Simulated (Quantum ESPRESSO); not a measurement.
**NiO: relaxation of cell and atoms (part 1 of 2)**

NiO (2 atoms in the cell), computed with Kohn-Sham DFT of a periodic cell, PBEsol, GBRV 1.5 PBEsol, spin-polarised (Quantum ESPRESSO 7.5).

The structure derives from an entry of the Crystallography Open Database.

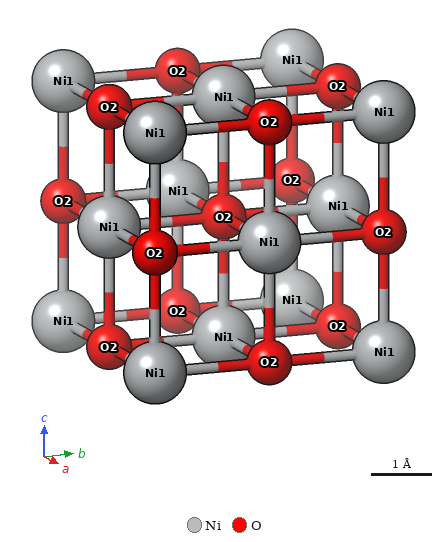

*The structure (ball-and-stick view of the cell 4 times as large as that of the calculation, set on its symmetry axes, seen slightly off an axis; atoms are numbered from 1 in the order of the input).*

The input:
```
&CONTROL
  calculation = 'vc-relax'
  prefix = 'pwscf'
  outdir = './tmp'
  pseudo_dir = './pseudo'
  tprnfor = .true.
  tstress = .true.
  disk_io = 'low'
  nstep = 40
  forc_conv_thr = 0.0004
  etot_conv_thr = 1d-05
/
&SYSTEM
  ibrav = 0
  A = 2.94991039
  nat = 2
  ntyp = 2
  ecutwfc = 45
  ecutrho = 360
  nbnd = 22
  occupations = 'smearing'
  smearing = 'fd'
  degauss = 0.00367493
  nspin = 2
  starting_magnetization(1) = 0.0556
  starting_magnetization(2) = 0
/
&ELECTRONS
  conv_thr = 4d-10
  electron_maxstep = 120
  mixing_beta = 0.3
/
&IONS
  ion_dynamics = 'bfgs'
/
&CELL
  cell_dynamics = 'bfgs'
  press = 0
  press_conv_thr = 0.3
/
ATOMIC_SPECIES
Ni    58.6934 ni_pbesol_v1.4.uspp.F.UPF
O     15.9990 o_pbesol_v1.2.uspp.F.UPF
CELL_PARAMETERS alat
   0.0000000000    0.7071067814    0.7071067814
   0.7071067814    0.0000000000    0.7071067814
   0.7071067814    0.7071067814    0.0000000000
ATOMIC_POSITIONS alat
Ni     0.0000000000    0.0000000000    0.0000000000
O      0.7071067814    0.7071067814    0.7071067814
K_POINTS automatic
11 11 11 0 0 0
```

Run on 2 threads of Intel Xeon (Sapphire Rapids), 32 GiB of memory available, shared host.

Launched with:
```bash
OMP_NUM_THREADS=1 mpirun -n 2 pw.x -nk 2 -in pw.in > pw.out
```

What the program printed:
```
This program is part of the open-source Quantum ESPRESSO suite
     for quantum simulation of materials; please cite
         "P. Giannozzi et al., J. Phys.:Condens. Matter 21 395502 (2009);
         "P. Giannozzi et al., J. Phys.:Condens. Matter 29 465901 (2017);
         "P. Giannozzi et al., J. Chem. Phys. 152 154105 (2020);
          URL
     in publications or presentations arising from this work. More details at

     Message from routine setup:
     using ibrav=0 with symmetry is DISCOURAGED, use correct ibrav instead

     K-points division:     npool     =       2
     Subspace diagonalization in iterative solution of the eigenvalue problem:
     a serial algorithm will be used

     G-vector sticks info
     --------------------
     sticks:   dense  smooth     PW     G-vecs:    dense   smooth      PW
     Sum         769     379    121                14163     5029     941

     Using Slab Decomposition

     bravais-lattice index     =            0
     lattice parameter (alat)  =       5.5745  a.u.
     unit-cell volume          =     122.4921 (a.u.)^3
     number of atoms/cell      =            2
     number of atomic types    =            2
     number of electrons       =        24.00
     number of Kohn-Sham states=           22
     kinetic-energy cutoff     =      45.0000  Ry
     charge density cutoff     =     360.0000  Ry
     scf convergence threshold =      4.0E-10
     mixing beta               =       0.3000
     number of iterations used =            8  plain     mixing
     energy convergence thresh.=      1.0E-05
     force convergence thresh. =      4.0E-04
     press convergence thresh. =      3.0E-01
     Exchange-correlation= SLA  PW   PSX  PSC
                           (   1   4  10   8   0   0   0)
     nstep                     =           40

     celldm(1)=   5.574523  celldm(2)=   0.000000  celldm(3)=   0.000000
     celldm(4)=   0.000000  celldm(5)=   0.000000  celldm(6)=   0.000000

     crystal axes: (cart. coord. in units of alat)
               a(1) = (   0.000000   0.707107   0.707107 )
               a(2) = (   0.707107   0.000000   0.707107 )
               a(3) = (   0.707107   0.707107   0.000000 )

     reciprocal axes: (cart. coord. in units 2 pi/alat)
               b(1) = ( -0.707107  0.707107  0.707107 )
               b(2) = (  0.707107 -0.707107  0.707107 )
               b(3) = (  0.707107  0.707107 -0.707107 )

     PseudoPot. # 1 for Ni read from file:
     ni_pbesol_v1.4.uspp.F.UPF
     Pseudo is Ultrasoft + core correction, Zval = 18.0
     Generated by new atomic code, or converted to UPF format
     Using radial grid of  865 points,  6 beta functions with:
                l(1) =   0
                l(2) =   0
                l(3) =   1
                l(4) =   1
                l(5) =   2
                l(6) =   2
     Q(r) pseudized with 10 coefficients,  rinner =    0.980   0.980   0.980
                                                       0.980   0.980

     PseudoPot. # 2 for O  read from file:
     o_pbesol_v1.2.uspp.F.UPF
     Pseudo is Ultrasoft + core correction, Zval =  6.0
     Generated by new atomic code, or converted to UPF format
     Using radial grid of  737 points,  5 beta functions with:
                l(1) =   0
                l(2) =   0
                l(3) =   1
                l(4) =   1
                l(5) =   2
     Q(r) pseudized with  8 coefficients,  rinner =    0.900   0.900   0.900
                                                       0.900   0.900

     atomic species   valence    mass     pseudopotential
     Ni               18.00    58.69340     Ni( 1.00)
     O                 6.00    15.99900     O ( 1.00)

     Starting magnetic structure
     atomic species   magnetization
     Ni              0.056
     O               0.000

     48 Sym. Ops., with inversion, found

   Cartesian axes

     site n.     atom                  positions (alat units)
         1        Ni     tau(   1) = (   0.0000000   0.0000000   0.0000000  )
         2        O      tau(   2) = (   0.7071068   0.7071068   0.7071068  )

     number of k points=    56  Fermi-Dirac smearing, width (Ry)=  0.0037
                       cart. coord. in units 2pi/alat
        k(    1) = (   0.0000000   0.0000000   0.0000000), wk =   0.0007513
        k(    2) = (   0.0642824   0.0642824  -0.0642824), wk =   0.0060105
        k(    3) = (   0.1285649   0.1285649  -0.1285649), wk =   0.0060105
        k(    4) = (   0.1928473   0.1928473  -0.1928473), wk =   0.0060105
        k(    5) = (   0.2571297   0.2571297  -0.2571297), wk =   0.0060105
        k(    6) = (   0.3214122   0.3214122  -0.3214122), wk =   0.0060105
        k(    7) = (   0.1285649   0.0000000  -0.0000000), wk =   0.0045079
        k(    8) = (   0.1928473   0.0642824  -0.0642824), wk =   0.0180316
        k(    9) = (   0.2571297   0.1285649  -0.1285649), wk =   0.0180316
        k(   10) = (   0.3214122   0.1928473  -0.1928473), wk =   0.0180316
        k(   11) = (   0.3856946   0.2571297  -0.2571297), wk =   0.0180316
        k(   12) = (  -0.2571297  -0.3856946   0.3856946), wk =   0.0180316
        k(   13) = (  -0.1928473  -0.3214122   0.3214122), wk =   0.0180316
        k(   14) = (  -0.1285649  -0.2571297   0.2571297), wk =   0.0180316
        k(   15) = (  -0.0642824  -0.1928473   0.1928473), wk =   0.0180316
        k(   16) = (  -0.0000000  -0.1285649   0.1285649), wk =   0.0090158
        k(   17) = (   0.2571297   0.0000000  -0.0000000), wk =   0.0045079
        k(   18) = (   0.3214122   0.0642824  -0.0642824), wk =   0.0180316
        k(   19) = (   0.3856946   0.1285649  -0.1285649), wk =   0.0180316
        k(   20) = (   0.4499770   0.1928473  -0.1928473), wk =   0.0180316
        k(   21) = (  -0.1928473  -0.4499770   0.4499770), wk =   0.0180316
        k(   22) = (  -0.1285649  -0.3856946   0.3856946), wk =   0.0180316
        k(   23) = (  -0.0642824  -0.3214122   0.3214122), wk =   0.0180316
        k(   24) = (   0.0000000  -0.2571297   0.2571297), wk =   0.0090158
        k(   25) = (   0.3856946  -0.0000000   0.0000000), wk =   0.0045079
        k(   26) = (   0.4499770   0.0642824  -0.0642824), wk =   0.0180316
        k(   27) = (   0.5142595   0.1285649  -0.1285649), wk =   0.0180316
        k(   28) = (  -0.1285649  -0.5142595   0.5142595), wk =   0.0180316
        k(   29) = (  -0.0642824  -0.4499770   0.4499770), wk =   0.0180316
        k(   30) = (   0.0000000  -0.3856946   0.3856946), wk =   0.0090158
        k(   31) = (   0.5142595   0.0000000  -0.0000000), wk =   0.0045079
        k(   32) = (   0.5785419   0.0642824  -0.0642824), wk =   0.0180316
        k(   33) = (  -0.0642824  -0.5785419   0.5785419), wk =   0.0180316
        k(   34) = (  -0.0000000  -0.5142595   0.5142595), wk =   0.0090158
        k(   35) = (   0.6428243   0.0000000  -0.0000000), wk =   0.0045079
        k(   36) = (  -0.0000000  -0.6428243   0.6428243), wk =   0.0090158
        k(   37) = (   0.2571297   0.1285649   0.0000000), wk =   0.0180316
        k(   38) = (   0.3214122   0.1928473  -0.0642824), wk =   0.0360631
        k(   39) = (   0.3856946   0.2571297  -0.1285649), wk =   0.0360631
        k(   40) = (  -0.2571297  -0.3856946   0.5142595), wk =   0.0360631
        k(   41) = (   0.3856946   0.1285649  -0.0000000), wk =   0.0180316
        k(   42) = (   0.4499770   0.1928473  -0.0642824), wk =   0.0360631
        k(   43) = (  -0.1928473  -0.4499770   0.5785419), wk =   0.0360631
        k(   44) = (  -0.1285649  -0.3856946   0.5142595), wk =   0.0360631
        k(   45) = (  -0.0642824  -0.3214122   0.4499770), wk =   0.0360631
        k(   46) = (   0.0000000  -0.2571297   0.3856946), wk =   0.0180316
        k(   47) = (   0.5142595   0.1285649   0.0000000), wk =   0.0180316
        k(   48) = (  -0.1285649  -0.5142595   0.6428243), wk =   0.0360631
        k(   49) = (  -0.0642824  -0.4499770   0.5785419), wk =   0.0360631
        k(   50) = (   0.0000000  -0.3856946   0.5142595), wk =   0.0180316
        k(   51) = (  -0.0642824  -0.5785419   0.7071068), wk =   0.0180316
        k(   52) = (  -0.0000000  -0.5142595   0.6428243), wk =   0.0180316
        k(   53) = (  -0.1928473  -0.4499770   0.7071068), wk =   0.0180316
        k(   54) = (  -0.1285649  -0.3856946   0.6428243), wk =   0.0360631
        k(   55) = (  -0.0642824  -0.4499770   0.7071068), wk =   0.0180316
        k(   56) = (   0.0000000  -0.3856946   0.6428243), wk =   0.0180316

     Dense  grid:    14163 G-vectors     FFT dimensions: (  36,  36,  36)

     Smooth grid:     5029 G-vectors     FFT dimensions: (  24,  24,  24)

     Check: negative core charge=   -0.000006
     Generating pointlists ...
     new r_m :   0.2917 (alat units)  1.6260 (a.u.) for type    1
     new r_m :   0.2917 (alat units)  1.6260 (a.u.) for type    2

     Initial potential from superposition of free atoms

     starting charge      22.0000, renormalised to      24.0000
     Starting wfcs are   17 randomized atomic wfcs +    5 random wfcs

     Self-consistent Calculation

     iteration #  1     ecut=    45.00 Ry     beta= 0.30
     Davidson diagonalization with overlap
     ethr =  1.00E-02,  avg # of iterations =  5.9

     total energy              =    -364.96285031 Ry
     estimated scf accuracy    <      33.81535983 Ry

     total magnetization       =     0.74 Bohr mag/cell
     absolute magnetization    =     0.74 Bohr mag/cell

     iteration #  2     ecut=    45.00 Ry     beta= 0.30
     Davidson diagonalization with overlap
     ethr =  1.00E-02,  avg # of iterations =  3.0

     total energy              =    -374.19439915 Ry
     estimated scf accuracy    <      13.08362880 Ry

     total magnetization       =     0.05 Bohr mag/cell
     absolute magnetization    =     0.06 Bohr mag/cell

     iteration #  3     ecut=    45.00 Ry     beta= 0.30
     Davidson diagonalization with overlap
     ethr =  1.00E-02,  avg # of iterations =  2.0

     total energy              =    -375.15657278 Ry
     estimated scf accuracy    <       0.39708029 Ry

     total magnetization       =     0.37 Bohr mag/cell
     absolute magnetization    =     0.37 Bohr mag/cell

     iteration #  4     ecut=    45.00 Ry     beta= 0.30
     Davidson diagonalization with overlap
     ethr =  1.65E-03,  avg # of iterations =  1.3

     total energy              =    -375.21852090 Ry
     estimated scf accuracy    <       0.07221880 Ry

     total magnetization       =     0.58 Bohr mag/cell
     absolute magnetization    =     0.58 Bohr mag/cell

     iteration #  5     ecut=    45.00 Ry     beta= 0.30
     Davidson diagonalization with overlap
     ethr =  3.01E-04,  avg # of iterations =  2.2

     total energy              =    -375.23214104 Ry
     estimated scf accuracy    <       0.08639808 Ry

     total magnetization       =     0.43 Bohr mag/cell
     absolute magnetization    =     0.43 Bohr mag/cell

     iteration #  6     ecut=    45.00 Ry     beta= 0.30
     Davidson diagonalization with overlap
     ethr =  3.01E-04,  avg # of iterations =  1.0

     total energy              =    -375.24118871 Ry
     estimated scf accuracy    <       0.00033123 Ry
```

The PBEsol cell relaxation behind this (2 atoms in its input) took 49 s (wall time) on 2 MPI ranks of Intel Xeon Platinum 8488C (Sapphire Rapids). The machine was shared, so the time is rough.
